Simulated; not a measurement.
# Si (Fd-3m): O_Si (A centre), q = −1

Aim: the structure, spin and electronic states of O_Si (A centre) in Si (Fd-3m) with charge −1. The model is a cell of 64 host atoms with 1 Si taken out and 1 O put in.

Main program and level: unnamed code; plane-wave PAW DFT, PBE; relaxation and single points of a defect supercell at fixed charge in a uniform background.

## Step 1: The starting structure

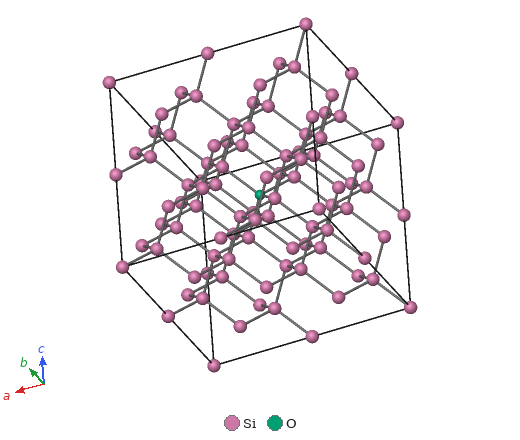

Start, viewed from a free direction; silicon pink, oxygen teal. Bonds to atoms that aren't drawn are left out. Some periodic images of atoms are drawn too.

The cell holds 64 atoms: 63 Si and 1 O. Cell: a = 10.940 Å, b = 10.940 Å, c = 10.940 Å, α = 90.0°, β = 90.0°, γ = 90.0°. It derives from Si (space group Fd-3m). Nearest the centre at fractional (0.500, 0.500, 0.500): O57 at 0.00 Å, Si16 at 2.37 Å, Si38 at 2.37 Å, Si23 at 2.37 Å, Si61 at 2.37 Å, Si28 at 3.87 Å, Si19 at 3.87 Å, Si12 at 3.87 Å. The cell carries charge −1.

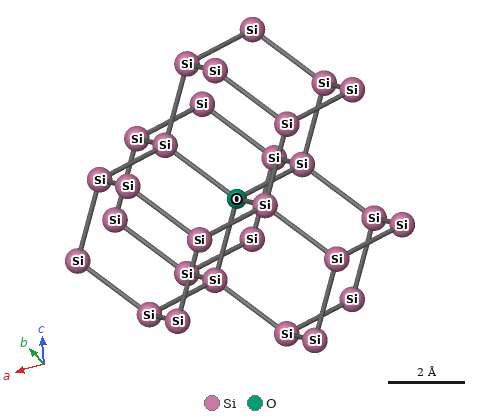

The atoms within 5 Å of the centre.

As a file:

```xyz
64
Lattice="10.9396 0.0000 0.0000 0.0000 10.9396 0.0000 0.0000 0.0000 10.9396" Properties=species:S:1:pos:R:3 pbc="T T T"
Si    0.0000    0.0000    0.0000
Si    0.0000    2.7349    2.7349
Si    2.7349    0.0000    2.7349
Si    2.7349    2.7349    0.0000
Si    1.3674    1.3674    1.3674
Si    1.3674    4.1023    4.1023
Si    4.1023    1.3674    4.1023
Si    4.1023    4.1023    1.3674
Si    0.0000    0.0000    5.4698
Si    0.0000    2.7349    8.2047
Si    2.7349    0.0000    8.2047
Si    2.7349    2.7349    5.4698
Si    1.3674    1.3674    6.8372
Si    1.3674    4.1023    9.5721
Si    4.1023    1.3674    9.5721
Si    4.1023    4.1023    6.8372
Si    0.0000    5.4698    0.0000
Si    0.0000    8.2047    2.7349
Si    2.7349    5.4698    2.7349
Si    2.7349    8.2047    0.0000
Si    1.3674    6.8372    1.3674
Si    1.3674    9.5721    4.1023
Si    4.1023    6.8372    4.1023
Si    4.1023    9.5721    1.3674
Si    0.0000    5.4698    5.4698
Si    0.0000    8.2047    8.2047
Si    2.7349    5.4698    8.2047
Si    2.7349    8.2047    5.4698
Si    1.3674    6.8372    6.8372
Si    1.3674    9.5721    9.5721
Si    4.1023    6.8372    9.5721
Si    4.1023    9.5721    6.8372
Si    5.4698    0.0000    0.0000
Si    5.4698    2.7349    2.7349
Si    8.2047    0.0000    2.7349
Si    8.2047    2.7349    0.0000
Si    6.8372    1.3674    1.3674
Si    6.8372    4.1023    4.1023
Si    9.5721    1.3674    4.1023
Si    9.5721    4.1023    1.3674
Si    5.4698    0.0000    5.4698
Si    5.4698    2.7349    8.2047
Si    8.2047    0.0000    8.2047
Si    8.2047    2.7349    5.4698
Si    6.8372    1.3674    6.8372
Si    6.8372    4.1023    9.5721
Si    9.5721    1.3674    9.5721
Si    9.5721    4.1023    6.8372
Si    5.4698    5.4698    0.0000
Si    5.4698    8.2047    2.7349
Si    8.2047    5.4698    2.7349
Si    8.2047    8.2047    0.0000
Si    6.8372    6.8372    1.3674
Si    6.8372    9.5721    4.1023
Si    9.5721    6.8372    4.1023
Si    9.5721    9.5721    1.3674
O     5.4698    5.4698    5.4698
Si    5.4698    8.2047    8.2047
Si    8.2047    5.4698    8.2047
Si    8.2047    8.2047    5.4698
Si    6.8372    6.8372    6.8372
Si    6.8372    9.5721    9.5721
Si    9.5721    6.8372    9.5721
Si    9.5721    9.5721    6.8372
```

Screening for the image-charge correction: ε∞ = 12.98, ε0 = 12.98, from a response run on this crystal (DFPT, PBE) at that run's own cell.

The cell's shortest repeat is 10.9 Å.

The total moment is held at 1 μB.

## Step 2: Relaxing the atoms, PBE

Random displacements of about 0.3 Å break the site symmetry at the start, so that the relaxation can reach a distorted minimum if there is one. Forces are taken at the zone centre alone. The cell holds 1 electron more than the neutral one, with a uniform background that keeps it neutral on the whole. The electron count is odd, so at least one spin is unpaired; this run locks the moment at 1 μB.

Input file qm1_M1.relax_smeared/input.yaml:

```yaml
crystal:
  lattice:
    - [5.46978413, 0.0, 0.0]
    - [0.0, 5.46978413, 0.0]
    - [0.0, 0.0, 5.46978413]
  atoms:
    - { symbol: Si, position: [0.0, 0.0, 0.0] }
    - { symbol: Si, position: [0.0, 0.5, 0.5] }
    - { symbol: Si, position: [0.5, 0.0, 0.5] }
    - { symbol: Si, position: [0.5, 0.5, 0.0] }
    - { symbol: Si, position: [0.25, 0.25, 0.25] }
    - { symbol: Si, position: [0.25, 0.75, 0.75] }
    - { symbol: Si, position: [0.75, 0.25, 0.75] }
    - { symbol: Si, position: [0.75, 0.75, 0.25] }
  supercell: [2, 2, 2]
  defects: [{ substitution: { at: 56, symbol: O } }]
total_charge: -1
basis:
  ecutwfc: 420
  xc_grid: 2
hamiltonian:
  xc: pbe
kpoints:
  mp_grid: { grid: [1, 1, 1] }
magnetization:
  spin_polarized: true
  initial_magnetization: 1
  spin_locking: { lock_magnetization: hard }
scf:
  occupations: { method: fermi_dirac, width: 0.01 }
  max_iter: 80
output:
  forces: true
  charged_corrections: { epsilon: 12.98, static_epsilon: 12.98 }
relax:
  f_tol: 0.01
  max_steps: 80
  random_displacement: { amplitude: 0.3, seed: 3809 }
checkpoint:
  write: "../qm1_M1.relax_smeared.run"
  compress: false
  write_wavefunctions: true
  write_every: 100000
```

Launch:

```sh
> dft run input.yaml --threads 4 --pin off --max-ram 9420MiB --backend cpu --events-out ev --progress --plain --runs-dir out
```

Numbers of over 12 decimals in the logs are rounded to 6 here.

The program printed:

```text
[... repeated set-up lines and file paths are left out, and long positions are rounded to six places ...]
Engine: dft, aarch64-unknown-linux-gnu
Pseudopotentials: kind: paw
Pseudopotential: Si, paw, valence charge 4, recommended cutoff 420 eV (normal), Si.paw
Pseudopotential: O, paw, valence charge 6, recommended cutoff 420 eV (normal), O.paw
Functional definition: PBE
  parameter kappa = 0.804
  parameter beta = 0.066725
  exchange = pbe_x(kappa = kappa, mu = beta*pi^2/3)
  correlation = pbe_c(beta = beta)
Crystal: 64 atoms, lattice volume = 1309.184 Å³
Basis set: ecut = 420 eV, 25677 PW (Γ), exchange–correlation on 150×150×150 points (8 copies of the dense FFT grid, shifted against one another)
Bands: 194, of which v1, the nominal top of the filled ones, is band 130 counted from 1 (129 counted from 0)
Symmetry: 1 space group operations
k-points: 1
Non-local potential: Si, projectors of the file, l = 0: 2, l = 1: 2, l = 2: 2
Non-local potential: O, projectors of the file, l = 0: 2, l = 1: 2, l = 2: 1
PAW form: soft (Blöchl's): semilocal exchange-correlation on the pseudo side does not see the compensation charge
PAW one-centre angular grid: Si, 110 points (default); XC on 64 Gauss nodes
PAW one-centre angular grid: O, 110 points (default); XC on 64 Gauss nodes
Initial density: superposition of atomic densities (chi_scale 0.1, normalization cell, long waves kept (reshape's long-wave potential 0.65 eV rms))
Starting moments: Σ|m| = 1 μB on 64 of 64 sites
Initial wavefunctions: pseudopotential atomic-orbital guess
Functional: x = pbe(κ = 0.804, μ = 0.219515), c = pbe(β = 0.066725)
SCF iter   1: F=—  HF=-40602.095771 eV  |F-HF|=—  |Δ(HF+E_count)|=         —  Δρ=4.82e-2 (↑4.82e-2 ↓4.80e-2)  dr2=3.76e2  dr2_m=2.79e-3  M=1.000 μB ∫|m|=1.000 μB  β_m=0.30  ethr=3.10e-3  ⟨swp⟩=6.0  Hψ=1824  notcnv=0  defer=72
preconditioner: auto → Resta (q_TF=auto, 2.083 Å⁻¹)  ε∞=5.5  [insulator: Δε(μ)=0.030 eV  Ē_g=7.786 eV  σ=0.010 eV  W_gap=0.63  n_scr=202 (ndim 8)  ℏωp=16.5 eV  f_vac=0.000  D(μ)=55.54/eV (n_scr^D=460)  ε∞_Penn≈5.5]
spin=Collinear: Resta preconditioning applied to the charge; magnetization (m = ρ↑ − ρ↓) channel mixes plain (no charge-response kernel on spin).
SCF iter   2: F=—  HF=-40579.770982 eV  |F-HF|=—  |Δ(HF+E_count)|=    2.23e1  Δρ=2.94e-2 (↑2.92e-2 ↓2.94e-2)  dr2=4.67e1  dr2_m=3.65e-3  M=1.000 μB ∫|m|=1.011 μB  β_m=0.28  ethr=3.10e-3  ⟨swp⟩=8.0  Hψ=1635  notcnv=0  defer=103
SCF iter   3: F=—  HF=-40572.541721 eV  |F-HF|=—  |Δ(HF+E_count)|=    7.23e0  Δρ=1.62e-2 (↑1.61e-2 ↓1.62e-2)  dr2=1.40e1  dr2_m=2.51e-3  M=1.000 μB ∫|m|=1.009 μB  β_m=0.59  ethr=3.10e-3  ⟨swp⟩=5.0  Hψ=927  notcnv=0  defer=103
SCF iter   4: F=—  HF=-40571.225775 eV  |F-HF|=—  |Δ(HF+E_count)|=    1.32e0  Δρ=1.51e-2 (↑1.51e-2 ↓1.51e-2)  dr2=2.20e1  dr2_m=3.11e-3  M=1.000 μB ∫|m|=1.095 μB  β_m=0.63  ethr=3.10e-3  ⟨swp⟩=6.0  Hψ=889  notcnv=0  defer=105
SCF iter   5: F=—  HF=-40569.556020 eV  |F-HF|=—  |Δ(HF+E_count)|=    1.67e0  Δρ=3.76e-3 (↑3.69e-3 ↓3.76e-3)  dr2=1.71e0  dr2_m=6.34e-4  M=1.000 μB ∫|m|=1.147 μB  β_m=0.53  ethr=3.10e-3  ⟨swp⟩=5.5  Hψ=774  notcnv=0  defer=104
SCF iter   6: F=—  HF=-40569.357284 eV  |F-HF|=—  |Δ(HF+E_count)|=   1.99e-1  Δρ=1.16e-3 (↑1.16e-3 ↓1.11e-3)  dr2=1.36e-1  dr2_m=3.07e-4  M=1.000 μB ∫|m|=1.163 μB  β_m=0.71  ethr=6.62e-4  ⟨swp⟩=7.0  Hψ=977  notcnv=0  defer=104
SCF iter   7: F=—  HF=-40569.364495 eV  |F-HF|=—  |Δ(HF+E_count)|=   7.21e-3  Δρ=8.43e-4 (↑8.10e-4 ↓8.43e-4)  dr2=8.72e-2  dr2_m=1.21e-4  M=1.000 μB ∫|m|=1.173 μB  β_m=0.74  ethr=5.24e-5  ⟨swp⟩=5.0  Hψ=600  notcnv=0  defer=106
SCF iter   8: F=—  HF=-40569.361505 eV  |F-HF|=—  |Δ(HF+E_count)|=   2.99e-3  Δρ=3.64e-4 (↑3.64e-4 ↓3.62e-4)  dr2=1.68e-2  dr2_m=4.34e-5  M=1.000 μB ∫|m|=1.184 μB  β_m=0.73  ethr=3.37e-5  ⟨swp⟩=3.5  Hψ=516  notcnv=0  defer=103
SCF iter   9: F=—  HF=-40569.360969 eV  |F-HF|=—  |Δ(HF+E_count)|=   5.35e-4  Δρ=2.03e-4 (↑2.03e-4 ↓1.83e-4)  dr2=3.85e-3  dr2_m=1.50e-5  M=1.000 μB ∫|m|=1.186 μB  β_m=0.74  ethr=6.50e-6  ⟨swp⟩=5.0  Hψ=425  notcnv=0  defer=105
SCF iter  10: F=—  HF=-40569.360788 eV  |F-HF|=—  |Δ(HF+E_count)|=   1.81e-4  Δρ=6.12e-5 (↑6.12e-5 ↓4.60e-5)  dr2=3.19e-4  dr2_m=5.69e-6  M=1.000 μB ∫|m|=1.186 μB  β_m=0.82  ethr=1.49e-6  ⟨swp⟩=3.0  Hψ=557  notcnv=0  defer=103
SCF iter  11: F=—  HF=-40569.360122 eV  |F-HF|=—  |Δ(HF+E_count)|=   6.66e-4  Δρ=2.04e-5 (↑2.04e-5 ↓1.60e-5)  dr2=4.73e-5  dr2_m=1.19e-6  M=1.000 μB ∫|m|=1.186 μB  β_m=0.78  ethr=1.23e-7  ⟨swp⟩=3.0  Hψ=656  notcnv=0  defer=103
SCF iter  12: F=—  HF=-40569.360125 eV  |F-HF|=—  |Δ(HF+E_count)|=   3.19e-6  Δρ=1.17e-5 (↑1.17e-5 ↓1.14e-5)  dr2=1.46e-5  dr2_m=5.84e-7  M=1.000 μB ∫|m|=1.185 μB  β_m=0.78  ethr=1.82e-8  ⟨swp⟩=2.5  Hψ=548  notcnv=0  defer=103
SCF iter  13: F=—  HF=-40569.360127 eV  |F-HF|=—  |Δ(HF+E_count)|=   1.99e-6  Δρ=5.37e-6 (↑5.37e-6 ↓5.10e-6)  dr2=2.11e-6  dr2_m=1.72e-7  M=1.000 μB ∫|m|=1.185 μB  β_m=0.84  ethr=9.65e-10  ⟨swp⟩=4.5  Hψ=1156  notcnv=0
SCF iter  14: F=—  HF=-40569.360128 eV  |F-HF|=—  |Δ(HF+E_count)|=   1.05e-6  Δρ=2.44e-6 (↑2.44e-6 ↓2.22e-6)  dr2=9.67e-7  dr2_m=3.05e-8  M=1.000 μB ∫|m|=1.185 μB  β_m=0.77  ethr=8.13e-10  ⟨swp⟩=5.5  Hψ=1014  notcnv=0
SCF iter  15: F=—  HF=-40569.360128 eV  |F-HF|=—  |Δ(HF+E_count)|=   9.71e-8  Δρ=1.36e-6 (↑1.36e-6 ↓1.01e-6)  dr2=1.00e-7  dr2_m=1.15e-8  M=1.000 μB ∫|m|=1.185 μB  β_m=0.83  ethr=3.73e-10  ⟨swp⟩=4.5  Hψ=842  notcnv=0
SCF iter  16: F=-40569.360128 eV  HF=-40569.360128 eV  |F-HF|=5.50e-9  |Δ(HF+E_count)|=   7.08e-8  Δρ=6.10e-7 (↑5.23e-7 ↓6.10e-7)  dr2=2.10e-8  dr2_m=2.95e-9  M=1.000 μB ∫|m|=1.185 μB  ethr=3.87e-11  ⟨swp⟩=4.0  Hψ=743  notcnv=0
SCF 1 converged in 16 iterations: F = -40569.360128 eV  dr2 = 2.10e-8
  greatest PAW one-centre occupation: 0.883 electrons in one spin orbital (limit 2), on the O atom at site 56 (counted from 0), in its partial waves of l = 0
relax step   1: F+E_penalty+E_count = -40569.36012838 eV  Δ(F+E_penalty+E_count) = +0.000e0 eV  max|allowed force component| = 8.455e0 eV/Å  Δτ_max = 0.0000 Å  (16 SCF iters, dr2 threshold 2.50e-6 eV, accepted)
[... the SCF cycles and remarks between the steps are left out from here to the last step ...]
relax step   2: F+E_penalty+E_count = -40595.51749947 eV  Δ(F+E_penalty+E_count) = -2.616e1 eV  max|allowed force component| = 3.314e0 eV/Å  Δτ_max = 0.1947 Å  (8 SCF iters, dr2 threshold 1.00e-4 eV, accepted)
relax step   3: F+E_penalty+E_count = -40606.59191716 eV  Δ(F+E_penalty+E_count) = -1.107e1 eV  max|allowed force component| = 1.015e0 eV/Å  Δτ_max = 0.1978 Å  (9 SCF iters, dr2 threshold 1.00e-4 eV, accepted)
[...]
relax step  12: F+E_penalty+E_count = -40609.48388447 eV  Δ(F+E_penalty+E_count) = -3.204e-2 eV  max|allowed force component| = 6.191e-2 eV/Å  Δτ_max = 0.1441 Å  (9 SCF iters, dr2 threshold 3.37e-6 eV, accepted)
relax step  13: F+E_penalty+E_count = -40609.48727401 eV  Δ(F+E_penalty+E_count) = -3.390e-3 eV  max|allowed force component| = 2.646e-2 eV/Å  Δτ_max = 0.0163 Å  (8 SCF iters, dr2 threshold 3.26e-7 eV, accepted)
relax step  14: F+E_penalty+E_count = -40609.48752510 eV  Δ(F+E_penalty+E_count) = -2.511e-4 eV  max|allowed force component| = 1.578e-2 eV/Å  Δτ_max = 0.0145 Å  (7 SCF iters, accepted)
SCF iter   1: F=—  HF=-40609.488359 eV  |F-HF|=—  |Δ(HF+E_count)|=         —  Δρ=6.70e-5 (↑6.70e-5 ↓6.65e-5)  dr2=2.21e-4  dr2_m=9.53e-7  M=1.000 μB ∫|m|=1.272 μB  β_m=0.30  ethr=1.81e-6  ⟨swp⟩=4.0  Hψ=923  notcnv=0  defer=101
SCF iter   2: F=—  HF=-40609.488348 eV  |F-HF|=—  |Δ(HF+E_count)|=   1.07e-5  Δρ=4.60e-5 (↑4.60e-5 ↓4.57e-5)  dr2=8.52e-5  dr2_m=4.90e-7  M=1.000 μB ∫|m|=1.272 μB  β_m=0.56  ethr=8.53e-8  ⟨swp⟩=2.0  Hψ=452  notcnv=0  defer=101
SCF iter   3: F=—  HF=-40609.487656 eV  |F-HF|=—  |Δ(HF+E_count)|=   6.92e-4  Δρ=1.49e-5 (↑1.49e-5 ↓1.47e-5)  dr2=7.74e-6  dr2_m=5.78e-8  M=1.000 μB ∫|m|=1.272 μB  β_m=0.57  ethr=3.29e-8  ⟨swp⟩=2.0  Hψ=546  notcnv=0  defer=101
SCF iter   4: F=—  HF=-40609.487655 eV  |F-HF|=—  |Δ(HF+E_count)|=   3.07e-7  Δρ=4.17e-6 (↑4.17e-6 ↓4.00e-6)  dr2=8.39e-7  dr2_m=1.20e-8  M=1.000 μB ∫|m|=1.272 μB  β_m=0.61  ethr=2.99e-9  ⟨swp⟩=2.0  Hψ=546  notcnv=0  defer=101
iter 5 did not close the SCF: its close was put off for a magnetic moment that had not settled (scf_convergence_deferred on its scf_iter line)
SCF iter   5: F=-40609.487655 eV  HF=-40609.487655 eV  |F-HF|=1.27e-8  |Δ(HF+E_count)|=   5.95e-8  Δρ=1.29e-6 (↑1.29e-6 ↓1.21e-6)  dr2=7.57e-8  dr2_m=2.69e-9  M=1.000 μB ∫|m|=1.272 μB  β_m=0.67  ethr=3.86e-11  ⟨swp⟩=3.0  Hψ=1345  notcnv=0
iter 6 did not close the SCF: its close was put off for a magnetic moment that had not settled (scf_convergence_deferred on its scf_iter line)
SCF iter   6: F=-40609.487655 eV  HF=-40609.487655 eV  |F-HF|=6.48e-9  |Δ(HF+E_count)|=   3.04e-8  Δρ=5.13e-7 (↑5.13e-7 ↓3.93e-7)  dr2=9.62e-9  dr2_m=7.38e-10  M=1.000 μB ∫|m|=1.272 μB  β_m=0.84  ethr=2.92e-11  ⟨swp⟩=2.0  Hψ=1050  notcnv=0
SCF iter   7: F=-40609.487655 eV  HF=-40609.487655 eV  |F-HF|=3.71e-10  |Δ(HF+E_count)|=   9.57e-9  Δρ=1.33e-7 (↑1.33e-7 ↓1.22e-7)  dr2=1.07e-9  dr2_m=7.42e-11  M=1.000 μB ∫|m|=1.272 μB  ethr=3.71e-12  ⟨swp⟩=1.0  Hψ=944  notcnv=0
SCF 15 converged in 7 iterations: F = -40609.487655 eV  dr2 = 1.07e-9
relax step  15: F+E_penalty+E_count = -40609.48765533 eV  Δ(F+E_penalty+E_count) = -1.302e-4 eV  max|allowed force component| = 2.528e-3 eV/Å  Δτ_max = 0.0039 Å  (7 SCF iters, accepted)
NSCF: frozen V_eff on 1 k-points
the band table was solved once a step of the walk had ended and its energy, with any forces and stress, was formed, with the checks that follow a solve (2145 applications of the Hamiltonian). They found nothing against the state; [...]
SCF converged after 7 iterations
Stability checked in part: among states of this total moment the steps that led to this state did not find it unstable. No probe was made; neither looks for a lower state of another moment (fixed_total_moment; see scf.lower_state_search)
Magnetization: 1.0000 μB (130.0000 up, 129.0000 down)
Absolute magnetization: 1.2779 μB (∫|ρ↑−ρ↓|, with the PAW one-centre terms)
Spin contamination: 0.0114 ħ² per cell (⟨S²⟩ above its minimum at these occupations)
Per-site moments (μB) at R_I (Å): [(6.168589365831527e-5, 0.976733), (0.00123793, 0.975602), (0.00325062, 0.974270), [... 61 left out ...]
Free energy (F): -40609.487655 eV
Harris-Foulkes:  -40609.487655 eV  (|F-HF|=3.71e-10)
Internal energy: -40609.487634 eV  (E = F + TS)
E sigma→0 (E₀):  -40609.487645 eV
Entropy (-TS):   -0.000021 eV (-0.000 meV/atom)
Fermi energy:    6.576477 (↑ 6.578281, ↓ 6.302099) eV
--- Per-component energies (eV) ---
  E_band       = 224.892529
  E_kinetic    = 2725.487008
  E_local      = -2424.209741  (includes V_loc(G=0)·N_el)
  E_nonlocal   = 1675.930336
  E_hartree    = 739.934652
  E_xc         = -3549.844704
  E_vxc        = -3038.289574  (∫ρ·V_xc dr)
  E_paw        = -32465.314191  (= ΣΔE_a)
  E_vpaw       = -193.897730  (= ΣTr[D̂ρ^β])
  E_aug_tail   = 0.002846  (compensation charges beyond the density's cutoff)
  E_ewald      = -7311.473839
  E_smearing   = -0.000021  (= −TS)
  E_closure    = -0.000000  (closes the sum)
  E_deformation_potential = -12.185037  (in the stress; not in F)
  Σ components = -40609.487655   (vs F -40609.487655, Δ=0.00e0)
--- Forces (eV/Å), atoms counted from 1 ---
  atom   1  Si     0.00058917     0.00048179    -0.00057788
  atom   2  Si     0.00103325     0.00032301     0.00074719
  [... 9 atoms left out ...]
  atom  12  Si    -0.00103580    -0.00127700    -0.00049307
  [... 3 atoms left out ...]
  atom  16  Si     0.00037349     0.00089503    -0.00041591
  [... 2 atoms left out ...]
  atom  19  Si     0.00016451    -0.00133841     0.00038517
  [... 3 atoms left out ...]
  atom  23  Si    -0.00059813    -0.00207971    -0.00063482
  [... 4 atoms left out ...]
  atom  28  Si    -0.00094134     0.00069938    -0.00008970
  [... 9 atoms left out ...]
  atom  38  Si    -0.00228581     0.00110015     0.00252780
  [... 3 atoms left out ...]
  atom  42  Si     0.00061330    -0.00102917     0.00116486
  [... 1 atom left out ...]
  atom  44  Si     0.00071771    -0.00093750    -0.00088964
  [... 12 atoms left out ...]
  atom  57  O     -0.00087857     0.00075856    -0.00093910
  [... 3 atoms left out ...]
  atom  61  Si    -0.00177613    -0.00216158    -0.00221783
  [... 3 atoms left out ...]
  max |Σ_I F_I| component: 1.28e-5 eV/Å
--- Charged-cell corrections in eV (Makov–Payne, q = -1.000 e, ε = 12.980) ---
  F (periodic)     = -40609.487655  (uncorrected; the corrections below are reported, never added to it)
  E_corr1          = +0.143864  (monopole, q²α_M/2εL)
  F Makov-Payne    = -40609.343791  (F + E_corr1; no measured alignment; for a localised charge, not one spread in a band: unchecked)
  no potential alignment in this run, which stands beside a crystal: run the host's input off dft write-host-input, and read the two finished runs by dft place-levels (neither reads a slab, a wire or a sheet, whose cell leaves a vacuum)
--- Band table (eV) ---
  k-point 0 ↑: bands = ["-14.1067", "-5.8262", "-4.8697", "-4.8220", [... 186 left out ...] "10.6449", "10.6532", "10.6566", "10.6717"]
  k-point 0 ↓: bands = ["-14.1061", "-5.8150", "-4.8665", "-4.8090", [... 186 left out ...] "10.6572", "10.6647", "10.6656", "10.6786"]
--- Relaxed structure (15 steps of the walk, 14 accepted, 0 SCFs on fresh bases) ---
  F+E_penalty+E_count = -40609.48765533 eV   max|allowed force component| = 2.528e-3 eV/Å
  atoms:
    - { symbol: Si, position: [-0.001573, 0.002315, 0.000454] }
    - { symbol: Si, position: [-0.003001, 0.254273, 0.250233] }
    [... 9 atoms left out ...]
    - { symbol: Si, position: [0.249552, 0.251187, 0.497283] }
    [... 3 atoms left out ...]
    - { symbol: Si, position: [0.392483, 0.369276, 0.606422] }
    [... 2 atoms left out ...]
    - { symbol: Si, position: [0.249436, 0.503329, 0.251449] }
    [... 3 atoms left out ...]
    - { symbol: Si, position: [0.370964, 0.633612, 0.372977] }
    [... 4 atoms left out ...]
    - { symbol: Si, position: [0.248134, 0.754226, 0.498627] }
    [... 9 atoms left out ...]
    - { symbol: Si, position: [0.604466, 0.369232, 0.394436] }
    [... 3 atoms left out ...]
    - { symbol: Si, position: [0.501575, 0.251144, 0.749341] }
    [... 1 atom left out ...]
    - { symbol: Si, position: [0.747354, 0.251126, 0.503597] }
    [... 12 atoms left out ...]
    - { symbol: O, position: [0.498600, 0.412692, 0.500550] }
    [... 3 atoms left out ...]
    - { symbol: Si, position: [0.626167, 0.633787, 0.628175] }
    [... 3 atoms left out ...]
```

The job ended after 3.8 min (4 threads of Arm Neoverse V2, shared host; peak memory 1.7 GiB).

[end of part 1 of 2]

[Logs are printed without paths, hosts, clocks, repeated set-up lines and the standing remarks that a program may print on its own settings, such as how far it seeks lower states.]

[Hosts, paths, dates, database ids (printed as entryN), source tags and the programs' standing remarks are cut or masked in the printed files.]

[A defect's name tells the site on which it was built; relaxed atoms can leave that site.]

[For some hosts the program warned that the k-mesh of the response run may be too coarse for force constants and the static dielectric constant; such warnings are not shown here.]
